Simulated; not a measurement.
# C3H6O: trial inputs and their diagnosis

3 inputs were typed for C3H6O. Each is run as it stands; the log then has to tell whether the result can be used.

The runs use an electronic-structure code, Gaussian basis; the settings change from run to run.

**1. The molecule**

An earlier PBE0-D4 in a triple-zeta def2 set relaxation fixed the geometry.

10 atoms, charge 0, spin multiplicity 1.

Atoms are counted from 1 here; the program's logs count them from 0.

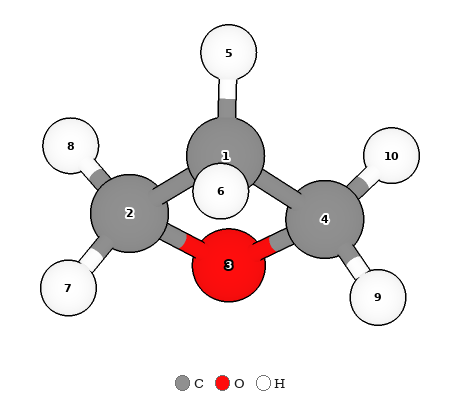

The geometry (carbon grey, oxygen red, hydrogen white); atoms are numbered from 1 in the order of the file.

Geometry (Å):

```mol
C3H6O
  3D, bonds by distance, orders not assigned

 10 10  0  0  0  0  0  0  0  0999 V2000
   -0.5907    0.5125   -0.0790 C   0  0
   -0.4111   -1.0019    0.0624 C   0  0
    1.0176   -0.8794    0.0759 O   0  0
    0.9381    0.5506    0.0023 C   0  0
   -1.0087    0.8389   -1.0302 H   0  0
   -1.1206    1.0044    0.7354 H   0  0
   -0.7893   -1.4355    0.9944 H   0  0
   -0.7594   -1.6086   -0.7794 H   0  0
    1.3498    1.0258    0.8992 H   0  0
    1.4574    0.9421   -0.8780 H   0  0
  1  2  8  0
  2  3  8  0
  3  4  8  0
  1  5  8  0
  1  6  8  0
  2  7  8  0
  2  8  8  0
  4  9  8  0
  4 10  8  0
  1  4  8  0
M  END
```

**2. Attempt 1**

The input, in.yaml:

```yaml
crystal:
  periodic: [false, false, false]
  atoms:
    - {symbol: C, position_ang: [-0.590745, 0.512457, -0.078955]}
    - {symbol: C, position_ang: [-0.411137, -1.001883, 0.062371]}
    - {symbol: O, position_ang: [1.017643, -0.879386, 0.075854]}
    - {symbol: C, position_ang: [0.938109, 0.550601, 0.002336]}
    - {symbol: H, position_ang: [-1.008667, 0.838875, -1.030247]}
    - {symbol: H, position_ang: [-1.120554, 1.004403, 0.735367]}
    - {symbol: H, position_ang: [-0.789260, -1.435464, 0.994360]}
    - {symbol: H, position_ang: [-0.759417, -1.608583, -0.779373]}
    - {symbol: H, position_ang: [1.349756, 1.025760, 0.899190]}
    - {symbol: H, position_ang: [1.457372, 0.942120, -0.878001]}
basis:
  gaussian: {orbitals: cc-pVTZ-rifit}
hamiltonian: {xc: {name: B2GP-PLYP}}
```

On the command line:

```console
dft run in.yaml --threads 2 --pin off --events-out ev --progress --plain --max-ram 4352MiB
```

Standard output:

```text
Functional definition: B2GP-PLYP
  name "B2GP-PLYP"
  cite "Karton, Tarnopolsky, Lamère, Schatz & Martin, J. Phys. Chem. A 112, 12868 (2008) doi:10.1021/jp801805p"
  cite "Becke, Phys. Rev. A 38, 3098 (1988) doi:10.1103/PhysRevA.38.3098"
  cite "Lee, Yang & Parr, Phys. Rev. B 37, 785 (1988) doi:10.1103/PhysRevB.37.785"
  parameter a = 0.65
  parameter c = 0.36
  exchange = (1 - a)*b88_x + a*exact_x
  correlation = (1 - c)*lyp_c + c*(mp2_os + mp2_ss)
Error: with its integrals the run needs 4.73 GiB of memory, and 4.25 GiB are given
refused for memory
```

Run time: 0.3 s. Hardware: 2 threads of Arm Neoverse V1, shared host.

**Diagnosis.** Refused before any calculation. The set cc-pVTZ-rifit is made for fitting, not for orbitals. The message speaks of memory, but more memory would only let a meaningless calculation run. To mend it, name an orbital basis such as cc-pVTZ, and keep the fitting set for the fitting key.

**3. Attempt 2**

The input, in.yaml:

```yaml
crystal:
  periodic: [true, true, true]
  atoms:
    - {symbol: C, position_ang: [-0.577612, 0.451244, 0.077330]}
    - {symbol: C, position_ang: [-0.421969, -0.934646, -0.045708]}
    - {symbol: O, position_ang: [1.073330, -0.768105, 0.180793]}
    - {symbol: C, position_ang: [0.995590, 0.566434, 0.005781]}
    - {symbol: H, position_ang: [-0.821336, 0.926168, -1.064124]}
    - {symbol: H, position_ang: [-1.013041, 0.824937, 0.840626]}
    - {symbol: H, position_ang: [-0.661289, -1.483865, 0.926209]}
    - {symbol: H, position_ang: [-0.788392, -1.575444, -0.691195]}
    - {symbol: H, position_ang: [1.312629, 1.041452, 0.891560]}
    - {symbol: H, position_ang: [1.489451, 0.970094, -0.862897]}
basis:
  gaussian: {orbitals: def2-SVPD, nuclear_model: gaussian}
total_charge: -1
magnetization: {spin_polarized: true, initial_magnetization: 1}
hamiltonian: {xc: {name: r2SCANh}}
accuracy: high
output: {forces: true}
```

The command is unchanged.

Standard output:

```text
Error: YAML parse error: error: line 2 column 3: crystal: missing field `lattice` (a structure is typed as `lattice` and `atoms`, a molecule's as `atoms` in Å alone, or read from a run's directory, `checkpoint`)
 --> <input>:2:3
  |
1 | crystal:
2 |   periodic: [true, true, true]
  |   ^ crystal: missing field `lattice` (a structure is typed as `lattice` and `atoms`, a molecule's as `atoms` in Å alone, or read from a run's directory, `checkpoint`)
3 |   atoms:
4 |     - {symbol: C, position_ang: [-0.577612, 0.451244, 0.077330]}
  |
```

Run time: 0.05 s. Hardware: 2 threads of Arm Neoverse V1, shared host.

What is wrong: The program refused the input. The molecule is marked periodic without a cell. It also asks for charge -1 and multiplicity 2, another species or state than the molecule above. Its coordinates are also moved off the relaxed structure. Cure: set periodic to false, or give a lattice, and set charge and spin to those of the species named.

**4. Attempt 3**

The input, in.yaml:

```yaml
crystal:
  periodic: [false, false, false]
  atoms:
    - {symbol: C, position_ang: [-0.475698, 0.345700, -0.081433]}
    - {symbol: C, position_ang: [-0.325388, -0.588032, 0.086252]}
    - {symbol: O, position_ang: [0.620013, -0.627298, -0.008069]}
    - {symbol: C, position_ang: [0.670459, 0.291573, -0.076878]}
    - {symbol: H, position_ang: [-0.574055, 0.555639, -0.718901]}
    - {symbol: H, position_ang: [-0.742265, 0.745536, 0.450607]}
    - {symbol: H, position_ang: [-0.449665, -1.010654, 0.661942]}
    - {symbol: H, position_ang: [-0.509880, -0.993018, -0.579087]}
    - {symbol: H, position_ang: [0.823570, 0.820310, 0.484054]}
    - {symbol: H, position_ang: [0.948434, 0.482121, -0.452904]}
basis:
  gaussian: {orbitals: cc-pVTZ-DK}
magnetization: {spin_polarized: true, initial_magnetization: 0}
hamiltonian: {xc: {name: RPBE}}
output: {forces: true}
```

Launched as before.

Standard output:

```text
Functional definition: RPBE
  name "RPBE"
  cite "Hammer, Hansen & Nørskov, Phys. Rev. B 59, 7413 (1999) doi:10.1103/PhysRevB.59.7413"
  cite "Perdew, Burke & Ernzerhof, Phys. Rev. Lett. 77, 3865 (1996) doi:10.1103/PhysRevLett.77.3865"
  parameter kappa = 0.804
  parameter beta = 0.06672455060314922
  exchange = rpbe_x(kappa = kappa, mu = beta*pi^2/3)
  correlation = pbe_c(beta = beta)
1022 factors; their error is unknown
mean field evaluation 1: about -5116.1489 eV, gradient 1.2e2 eV
mean field evaluation 2: about -4863.7714 eV, gradient 2.5e2 eV
mean field evaluation 4: about -5160.3945 eV, gradient 2.7e1 eV
mean field evaluation 8: about -5162.3205 eV, gradient 3.4e-1 eV
mean field evaluation 16: about -5162.2994 eV, gradient 1.4e-4 eV
mean field -5162.29939381 eV, -189.7110035902 hartree, gradient 2.5e-5 eV, S^2 0.000000; 0 other end points of the search recorded, 0 dependent functions left out
the calculation of the forces begins
reference -5162.29942590 eV, -189.7110047697 hartree; 16, 16 occupied and 188, 188 virtual orbitals, 1022 factors
Total energy: -5162.29942590 eV, -189.7110047697 hartree
Relativity: scalar
Atom 0 at    -0.475698     0.345700    -0.081433 Å, force   -18.530787    44.929349     4.927180 eV/Å
Atom 1 at    -0.325388    -0.588032     0.086252 Å, force   -48.937008   -50.267711     5.527695 eV/Å
Atom 2 at     0.620013    -0.627298    -0.008069 Å, force    78.082382   -88.470082     2.283128 eV/Å
Atom 3 at     0.670459     0.291573    -0.076878 Å, force   -52.033349    13.423592    88.311757 eV/Å
Atom 4 at    -0.574055     0.555639    -0.718901 Å, force   -11.635101    16.779097   -47.758978 eV/Å
Atom 5 at    -0.742265     0.745536     0.450607 Å, force   -16.181515    23.669530    28.172119 eV/Å
Atom 6 at    -0.449665    -1.010654     0.661942 Å, force   -12.589034   -22.399095    32.171677 eV/Å
Atom 7 at    -0.509880    -0.993018    -0.579087 Å, force   -11.915028   -16.097633   -19.236215 eV/Å
Atom 8 at     0.823570     0.820310     0.484054 Å, force     8.760100    17.601770    22.007085 eV/Å
Atom 9 at     0.948434     0.482121    -0.452904 Å, force    84.979339    60.831183  -116.405448 eV/Å
Dipole moment:    -0.032782     0.140346    -0.102914 e Å
```

Wall time 6.5 s (2 threads of Arm Neoverse V1, shared host).

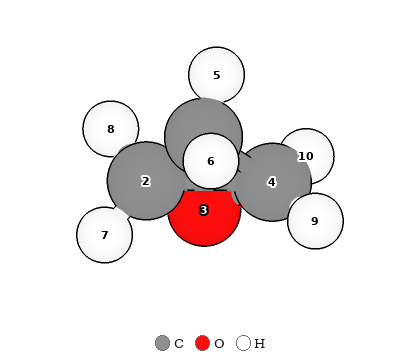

The geometry of this input.

What is wrong: The run converged, but a converged run isn't a right one. The geometry is squeezed well below its size. The shortest distance is 0.50 Å (C4–H10), against 1.09 Å in the relaxed molecule. Its coordinates are also moved off the relaxed structure. Its energy is no property of the relaxed molecule. Fix: use the relaxed coordinates.

**5. Summary**

```csv
attempt,level,ended,cause,time
1,B2GP-PLYP/cc-pVTZ-rifit,refused,"the set cc-pVTZ-rifit is made for fitting, not for orbitals",0.3 s
2,r2SCANh/def2-SVPD,refused,the molecule is marked periodic without a cell,0.05 s
3,RPBE/cc-pVTZ-DK,converged,the geometry is squeezed well below its size,6.5 s
```

In words: 2 refused, 1 converged. A refusal costs next to no computing time. The dangerous case is the input that converges on a wrong geometry, charge, spin, basis or grid: often only a look at the input shows it.
